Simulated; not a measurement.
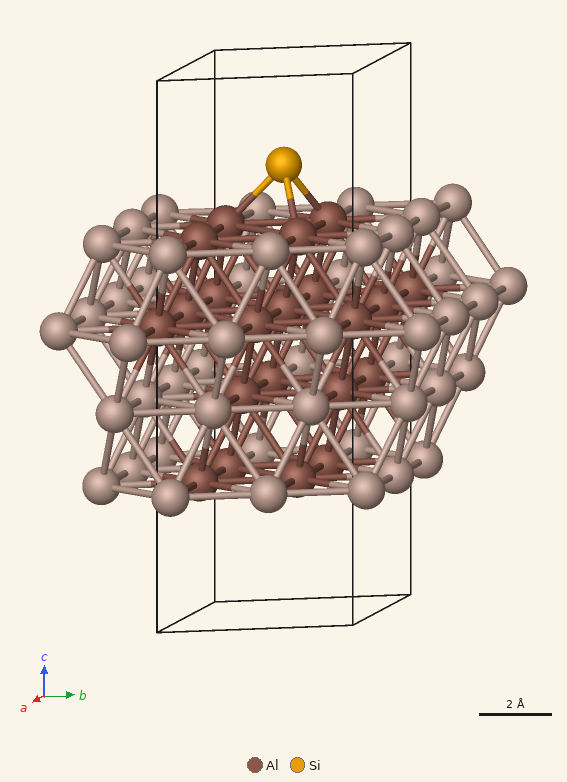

The structure (ball-and-stick view of the cell of the calculation, with the vacuum cut short, seen slightly off an axis; neighbours outside the cell are drawn fainter). An atom can appear more than once, as a periodic image. Near neighbours in the periodic cell (some may lie outside the picture): Al has 9 Al at 2.80 to 2.82 Å; Al has 12 Al at 2.79 to 2.88 Å; Al has 9 Al at 2.68 to 2.95 Å and 1 Si at 2.45 Å; Si has 3 Al at 2.45 Å.

Single-point calculation, with input and output: Al₁₆Si

- system: Al₁₆Si (slab, 17 atoms in the cell)
- method: DFT, PBE, dispersion d3bj, plane waves, PAW, no spin polarisation

The structure derives from an entry of the Crystallography Open Database.

### What the program printed
```
Warning: basis.ecutwfc = 250 eV is below the records' recommended 420 eV, and the density's cutoff is lower with it unless basis.ecutrho_ratio is high enough to keep the records' density cutoff: compare with a run at a higher cutoff
Engine: dft, aarch64-unknown-linux-gnu
Pseudopotentials: kind: paw
Pseudopotential: Al, paw, valence charge 3, recommended cutoff 420 eV (normal), Al.paw
Pseudopotential: Si, paw, valence charge 4, recommended cutoff 420 eV (normal), Si.paw
Functional definition: PBE
  parameter kappa = 0.804
  parameter beta = 0.06672455060314922
  exchange = pbe_x(kappa = kappa, mu = beta*pi^2/3)
  correlation = pbe_c(beta = beta)
Crystal: 17 atoms, lattice volume = 711.529 Å³
Basis set: ecut = 250 eV, 6421 PW (Γ), exchange–correlation on 60×60×270 points (8 copies of the dense FFT grid, shifted against one another)
Bands: 43, of which v1, the nominal top of the filled ones, is band 26 counted from 1 (25 counted from 0)
Symmetry: 2 space group operations
Space group: Cm (ITA 8), of the structure as read, at distance tolerance 8.9e-5 Å
k-points: 13 of 36 (time reversal used)
Non-local potential: Al, projectors of the file, l = 0: 2, l = 1: 2, l = 2: 1
Non-local potential: Si, projectors of the file, l = 0: 2, l = 1: 2, l = 2: 2
PAW form: soft (Blöchl's): semilocal exchange-correlation on the pseudo side does not see the compensation charge
PAW one-centre angular grid: Al, 110 points (default); XC on 64 Gauss nodes
PAW one-centre angular grid: Si, 110 points (default); XC on 64 Gauss nodes
Initial density: superposition of atomic densities (neutral atoms: chi_scale 0, normalization atom), corrected by the library's trained network
Initial wavefunctions: pseudopotential atomic-orbital guess
Functional: x = pbe(κ = 0.804, μ = 0.2195149727645171), c = pbe(β = 0.06672455060314922)
SCF iter   1: F=—  HF=-9234.901668 eV  |F-HF|=—  |Δ(HF+E_count)|=         —  Δρ=2.04e-3  dr2=1.31e-1  ethr=1.77e-3  p=-0.104 e·Å  D=-2.64e-2 V/Å  ΔV_dip=0.68 eV  dr2_dipole=1.03e-2  V_vac-E_F(+/−)=4.68/4.00 eV  ⟨swp⟩=12.3  Hψ=3688  notcnv=0  defer=3
efield: sawtooth ramp at fractional position 0.9751 (placed from the atoms, in the widest stretch of the axis that holds none; the zero of the levels goes with the place), width 0.0400; the density the first Hamiltonian is built on has a dipole p = -0.104 e·Å; the dipole correction subtracts the counter field D = -2.64e-2 V/Å, which shifts the + side's vacuum level by +0.68 eV against the − side's; the planar-averaged density in the ramp window peaks in size at 9.5e-6 e/Å³
SCF iter   2: F=—  HF=-9235.024431 eV  |F-HF|=—  |Δ(HF+E_count)|=   1.23e-1  Δρ=3.23e-3  dr2=4.07e0  ethr=2.52e-4  p=-0.246 e·Å  D=-6.26e-2 V/Å  ΔV_dip=1.62 eV  dr2_dipole=2.37e0  V_vac-E_F(+/−)=5.20/3.59 eV  ⟨swp⟩=1.2  Hψ=696  notcnv=0  defer=71  κ⁻¹=1.0e0(r=1)
SCF iter   3: F=—  HF=-9234.901723 eV  |F-HF|=—  |Δ(HF+E_count)|=   1.23e-1  Δρ=1.04e-3  dr2=2.44e-2  ethr=2.52e-4  p=-0.110 e·Å  D=-2.79e-2 V/Å  ΔV_dip=0.72 eV  dr2_dipole=3.08e-3  V_vac-E_F(+/−)=4.73/4.01 eV  ⟨swp⟩=2.2  Hψ=585  notcnv=0  defer=71  κ⁻¹=1.8e-3(r=2)
SCF iter   4: F=—  HF=-9234.905361 eV  |F-HF|=—  |Δ(HF+E_count)|=   3.64e-3  Δρ=4.16e-4  dr2=2.24e-2  ethr=4.70e-5  p=-0.108 e·Å  D=-2.75e-2 V/Å  ΔV_dip=0.71 eV  dr2_dipole=8.61e-3  V_vac-E_F(+/−)=4.73/4.02 eV  ⟨swp⟩=2.0  Hψ=542  notcnv=0  defer=71  κ⁻¹=4.0e-5(r=3)
SCF iter   5: F=—  HF=-9234.905766 eV  |F-HF|=—  |Δ(HF+E_count)|=   4.05e-4  Δρ=3.89e-4  dr2=3.17e-2  ethr=4.32e-5  p=-0.111 e·Å  D=-2.83e-2 V/Å  ΔV_dip=0.73 eV  dr2_dipole=1.54e-2  V_vac-E_F(+/−)=4.73/3.99 eV  ⟨swp⟩=1.0  Hψ=432  notcnv=0  defer=71  κ⁻¹=2.9e-5(r=4)
SCF iter   6: F=—  HF=-9234.905450 eV  |F-HF|=—  |Δ(HF+E_count)|=   3.16e-4  Δρ=1.60e-4  dr2=8.31e-3  ethr=4.32e-5  p=-0.106 e·Å  D=-2.70e-2 V/Å  ΔV_dip=0.70 eV  dr2_dipole=3.91e-3  V_vac-E_F(+/−)=4.69/3.99 eV  ⟨swp⟩=1.0  Hψ=432  notcnv=0  defer=71  κ⁻¹=1.2e-6(r=5)
SCF iter   7: F=—  HF=-9234.905289 eV  |F-HF|=—  |Δ(HF+E_count)|=   1.61e-4  Δρ=6.58e-5  dr2=1.60e-3  ethr=1.60e-5  p=-0.106 e·Å  D=-2.69e-2 V/Å  ΔV_dip=0.70 eV  dr2_dipole=6.74e-4  V_vac-E_F(+/−)=4.69/3.99 eV  ⟨swp⟩=1.0  Hψ=432  notcnv=0  defer=71  κ⁻¹=3.1e-7(r=6)
SCF iter   8: F=—  HF=-9234.905292 eV  |F-HF|=—  |Δ(HF+E_count)|=   3.31e-6  Δρ=2.10e-5  dr2=8.64e-5  ethr=3.08e-6  p=-0.110 e·Å  D=-2.79e-2 V/Å  ΔV_dip=0.72 eV  dr2_dipole=3.33e-5  V_vac-E_F(+/−)=4.70/3.98 eV  ⟨swp⟩=1.2  Hψ=438  notcnv=0  defer=71  κ⁻¹=6.8e-8(r=7)
SCF iter   9: F=—  HF=-9234.905380 eV  |F-HF|=—  |Δ(HF+E_count)|=   8.81e-5  Δρ=1.22e-5  dr2=1.66e-5  ethr=1.66e-7  p=-0.110 e·Å  D=-2.80e-2 V/Å  ΔV_dip=0.73 eV  dr2_dipole=1.81e-6  V_vac-E_F(+/−)=4.70/3.98 eV  ⟨swp⟩=2.0  Hψ=840  notcnv=0  defer=109  κ⁻¹=3.4e-8(r=8)
SCF iter  10: F=—  HF=-9234.905390 eV  |F-HF|=—  |Δ(HF+E_count)|=   9.56e-6  Δρ=4.62e-6  dr2=2.73e-6  ethr=3.20e-8  p=-0.111 e·Å  D=-2.81e-2 V/Å  ΔV_dip=0.73 eV  dr2_dipole=1.02e-6  V_vac-E_F(+/−)=4.71/3.98 eV  ⟨swp⟩=2.0  Hψ=550  notcnv=0  defer=109  κ⁻¹=2.3e-8(r=8)
SCF iter  11: F=—  HF=-9234.905391 eV  |F-HF|=—  |Δ(HF+E_count)|=   1.10e-6  Δρ=4.74e-6  dr2=7.33e-6  ethr=5.24e-9  p=-0.111 e·Å  D=-2.81e-2 V/Å  ΔV_dip=0.73 eV  dr2_dipole=3.98e-6  V_vac-E_F(+/−)=4.71/3.98 eV  ⟨swp⟩=2.0  Hψ=483  notcnv=0  defer=109  κ⁻¹=9.4e-7(r=8)
SCF iter  12: F=—  HF=-9234.905391 eV  |F-HF|=—  |Δ(HF+E_count)|=   1.67e-7  Δρ=1.66e-6  dr2=1.75e-7  ethr=5.24e-9  p=-0.111 e·Å  D=-2.82e-2 V/Å  ΔV_dip=0.73 eV  dr2_dipole=1.58e-12  V_vac-E_F(+/−)=4.71/3.98 eV  ⟨swp⟩=1.9  Hψ=458  notcnv=0  defer=109  κ⁻¹=1.2e-6(r=8)
SCF iter  13: F=-9234.905391 eV  HF=-9234.905391 eV  |F-HF|=1.48e-7  |Δ(HF+E_count)|=   6.63e-8  Δρ=7.10e-7  dr2=9.99e-8  ethr=1.92e-10  p=-0.111 e·Å  D=-2.82e-2 V/Å  ΔV_dip=0.73 eV  dr2_dipole=5.20e-8  V_vac-E_F(+/−)=4.71/3.98 eV  ⟨swp⟩=24.1  Hψ=3575  notcnv=0
SCF 1 converged in 13 iterations: F = -9234.905391 eV  dr2 = 9.99e-8
  greatest PAW one-centre occupation: 0.710 electrons in one spin orbital (limit 2), on the Si atom at site 16 (counted from 0), in its partial waves of l = 0
```

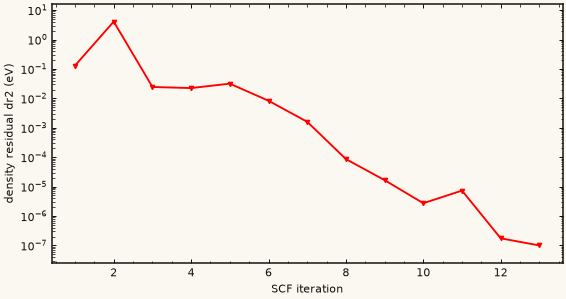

Convergence of the self-consistent field: density residual dr2 against the SCF iteration. The residual falls unevenly and jumps up by a factor of two or more 2 times on the way down.

```
SCF converged after 13 iterations
Stability not checked: this state was not tested for a lower state beside it, because the mixer in use, unlike msr1, does not test its closes by its own steps (another_mixer; see scf.mixing.algorithm and scf.lower_state_search)
Free energy (F): -9234.905391 eV
Harris-Foulkes:  -9234.905391 eV  (|F-HF|=1.48e-7)
Internal energy: -9234.873701 eV  (E = F + TS)
E sigma→0 (E₀):  -9234.889546 eV
Entropy (-TS):   -0.031690 eV (-1.864 meV/atom)
Fermi energy:    0.521934 eV
Dipole field:    D = -0.028336 V/Å  (p = -0.111420 e·Å, saw-weighted, corrected)
Work function:   Φ+ = 4.7076 eV   Φ− = 3.9738 eV
Levels:          The Fermi level and band energies are counted from a zero that moves with the ramp; work functions are not
--- Per-component energies (eV) ---
  E_band       = -197.078077
  E_kinetic    = 400.472340
  E_local      = -14407.792771  (includes V_loc(G=0)·N_el)
  E_nonlocal   = 198.226330
  E_hartree    = 7090.130002
  E_xc         = -687.664858
  E_vxc        = -505.325253  (∫ρ·V_xc dr)
  E_paw        = -7991.556883  (= ΣΔE_a)
  E_vpaw       = -62.204624  (= ΣTr[D̂ρ^β])
  E_aug_tail   = -0.000156  (compensation charges beyond the density's cutoff)
  E_efield     = 0.001579  (sawtooth field / dipole correction)
  E_vefield    = -0.713502  (∫n·V_field dr)
  E_ewald      = 6167.954312
  E_disp       = -4.643597  (pairwise vdW)
  E_smearing   = -0.031690  (= −TS)
  E_closure    = 0.000000  (closes the sum)
  Σ components = -9234.905391   (vs F -9234.905391, Δ=0.00e0)
--- Forces (eV/Å), atoms counted from 1 ---
  atom   1  Al    -0.00030304     0.01985351    -0.11553408
  atom   2  Al     0.01704213    -0.01018920    -0.11553408
  atom   3  Al     0.00021991     0.00012696    -0.14881861
  atom   4  Al    -0.01717767    -0.00991753    -0.11586285
  atom   5  Al    -0.02669153     0.01559563    -0.01282209
  atom   6  Al     0.00016045    -0.03091336    -0.01282209
  atom   7  Al     0.02714100     0.01566986    -0.01420040
  atom   8  Al     0.00006051     0.00003494     0.14755793
  atom   9  Al    -0.00024115    -0.00055730     0.00295787
  atom  10  Al    -0.00060321     0.00006981     0.00295787
  atom  11  Al     0.00059369     0.00034277    -0.00035622
  atom  12  Al    -0.00009352    -0.00005399     0.00204103
  atom  13  Al    -0.02222805     0.01347028     0.07522569
  atom  14  Al     0.00055158    -0.02598519     0.07522569
  atom  15  Al     0.02246627     0.01297090     0.07538423
  atom  16  Al     0.00116257     0.00067121     0.10116665
  atom  17  Si    -0.00205979    -0.00118922     0.05333495
  max |Σ_I F_I| component: 9.85e-5 eV/Å
--- Band table (eV; the first three rows and the last of 13) ---
  k-point 0: bands = ["-10.6575", "-9.6928", "-8.3063", "-6.6726", "-4.9018", "-4.5793", "-4.5543", "-4.5542", "-4.5086", "-4.5085", "-4.3617", "-3.5543", "-3.5543", "-3.5400", "-3.5251", "-3.5251", "-3.3215", "-2.4653", "-2.3053", "-2.3049", "-1.9610", "-1.8285", "-1.8276", "-1.5081", "-0.2721", "-0.2708", "0.0123", "0.4058", "0.5104", "0.5749", "0.5750", "1.7387", "1.7388", "2.2595", "2.7018", "2.8175", "2.8182", "2.9997", "4.1338", "4.1338", "4.3930", "4.6722", "5.2079"]
  k-point 1: bands = ["-10.4856", "-9.5269", "-8.1673", "-6.6872", "-6.3069", "-5.3824", "-5.3598", "-5.3197", "-4.7154", "-4.3459", "-4.1471", "-3.6619", "-3.3906", "-3.3619", "-2.8939", "-2.8346", "-2.4723", "-2.4019", "-2.3622", "-2.1265", "-1.7015", "-1.3113", "-1.2609", "-0.8097", "-0.4050", "-0.3523", "0.0579", "0.4943", "0.7089", "0.9425", "1.1536", "1.6987", "1.7082", "2.1742", "3.0243", "3.2140", "3.2630", "3.5014", "3.9633", "4.1570", "4.3394", "4.4395", "4.5710"]
  k-point 2: bands = ["-9.9709", "-9.0397", "-7.9971", "-7.7194", "-6.9444", "-6.2858", "-5.8602", "-5.7932", "-5.1578", "-4.8386", "-4.8261", "-4.0927", "-3.3373", "-3.1134", "-2.9117", "-2.0030", "-1.9716", "-1.8423", "-1.5098", "-1.2208", "-0.8638", "-0.8458", "-0.5202", "-0.0692", "0.3982", "0.4285", "0.8153", "1.0591", "1.0644", "1.2297", "1.7650", "1.7974", "1.9948", "2.4028", "2.7284", "2.7729", "2.9706", "3.2097", "3.5084", "3.9339", "4.0155", "4.3569", "4.6803"]
  k-point 12: bands = ["-9.1502", "-9.0950", "-8.3944", "-8.0383", "-7.2108", "-6.4005", "-6.0694", "-6.0281", "-5.5609", "-5.0038", "-4.7933", "-4.1542", "-3.5761", "-3.4936", "-2.9140", "-1.9216", "-1.5914", "-1.3495", "-0.9658", "-0.3852", "-0.2901", "-0.2283", "-0.0620", "0.2685", "0.3211", "0.7808", "0.9892", "1.1175", "1.2022", "1.3146", "1.5629", "1.9735", "2.3028", "2.3793", "2.7311", "2.9003", "2.9162", "3.4007", "3.4048", "3.7856", "3.8881", "4.1878", "4.3614"]
```

This output came from the following input.

### Input file
```yaml
crystal:
  lattice:
    - [5.6324246419, 0.0, 0.0]
    - [-2.816212321, 4.8778228248, 0.0]
    - [0.0, 0.0, 25.8982831937]
  atoms:
    - { symbol: Al, position: [0.3333333333, 0.1666672903, 0.3282070837] }
    - { symbol: Al, position: [0.3333333333, 0.6666672903, 0.3282070837] }
    - { symbol: Al, position: [0.8333333333, 0.1666672903, 0.3282070837] }
    - { symbol: Al, position: [0.8333333333, 0.6666672903, 0.3282070837] }
    - { symbol: Al, position: [0.6666666667, 0.333333957, 0.4169939626] }
    - { symbol: Al, position: [0.6666666667, 0.833333957, 0.4169939626] }
    - { symbol: Al, position: [0.1666666667, 0.333333957, 0.4169939626] }
    - { symbol: Al, position: [0.1666666667, 0.833333957, 0.4169939626] }
    - { symbol: Al, position: [-0.0008097515, 0.4982296122, 0.5045436585] }
    - { symbol: Al, position: [-0.0008097515, 0.0009618837, 0.5045436585] }
    - { symbol: Al, position: [0.5000003929, 0.5000008201, 0.5043986122] }
    - { symbol: Al, position: [0.5018705142, 0.0009358808, 0.5045658186] }
    - { symbol: Al, position: [0.3253857145, 0.6746170936, 0.5938448119] }
    - { symbol: Al, position: [0.3253857145, 0.1507698683, 0.5938448119] }
    - { symbol: Al, position: [0.8495618109, 0.6747815291, 0.5937722264] }
    - { symbol: Al, position: [0.83326282, 0.1666320337, 0.5926400757] }
    - { symbol: Si, position: [0.5006585652, 0.5003299063, 0.6619122388] }
basis:
  ecutwfc: "250 eV"
kpoints:
  mp_grid: { grid: [6, 6, 1] }
hamiltonian:
  xc: pbe
  dispersion: d3bj
scf:
  occupations: { method: gaussian, width: 0.1 }
  mixing: { preconditioner: local_kerker }
output:
  forces: true
  eigenvalues: true
efield:
  axis: 3
  dipole_correction: true
  ramp_width: 0.04
```

Run as:
```bash
dft run input.yaml --threads 4 --pin off --max-ram 10240MiB --backend cpu --events-out ev --progress --plain --runs-dir out
```

### Key numbers

| quantity | value |
| --- | --- |
| outcome | converged |
| electrons treated | 52 |
| free energy | −9234.9054 eV |
| Fermi energy | 0.522 eV |
| gap on the k-point mesh | none (metallic) |
| largest force (length of the vector) | 0.149 eV/Å |
| hardware | 4 threads of Arm Neoverse V2, 24 GiB of memory available, shared host |
| wall time | 5.3 s (CPU time 20 s) |
| peak memory | 0.63 GiB |

### Notes

Settings chosen away from the usual ones: basis.ecutwfc set to 250 eV (from 420); scf.mixing.preconditioner set to local_kerker. These settings are looser than, or depart from, a standard set-up, so the numbers are not reference values for this system. Warnings of the run: the cutoff is below the recommended one.
